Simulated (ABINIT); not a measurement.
# Bands of CaF₂ along high-symmetry lines

Fluorite (CaF₂) (space group Fm3̄m, No. 225), a = 5.462 Å. The plot shows bands computed with PBE in ABINIT (a plane-wave cutoff of 980 eV). Dots are the computed points. Zero is the top of the valence band.

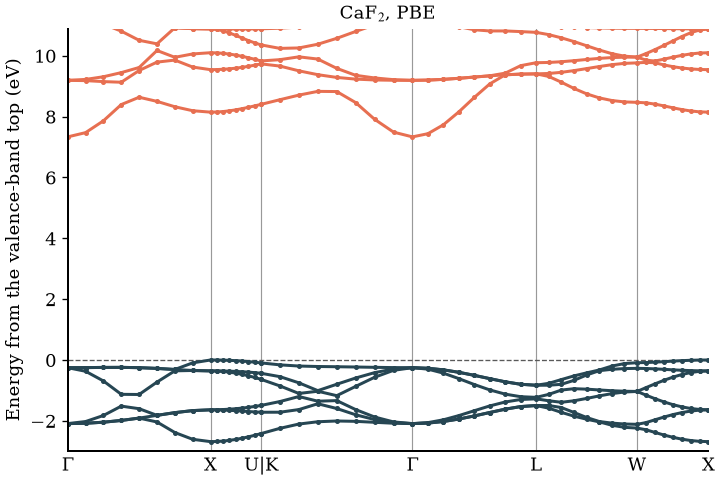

## Exercises

1. Where on the path is the highest filled state?
2. Where does the lowest empty state lie?
3. Is the gap on this path direct, and how large is it?

## Answers

1. At X.
2. At Γ.
3. Indirect, 7.33 eV; the smallest vertical gap is 7.58 eV.

PBE as a rule gives too small a gap, so the measured one is probably larger.

Measured cost of this study's runs, whether or not they are used above (ABINIT, PBE, CaF2, 3 atoms, cutoff 36 Ha), all on 4 MPI ranks of Arm Neoverse V2, shared host:

| run | k-mesh | wall time |
| --- | --- | --- |
| SCF | 6×6×6 | 7.7 s |
| bands | – | 11 s |

Each time is that of one step. Some steps read the files of earlier runs, which need not all be listed here.
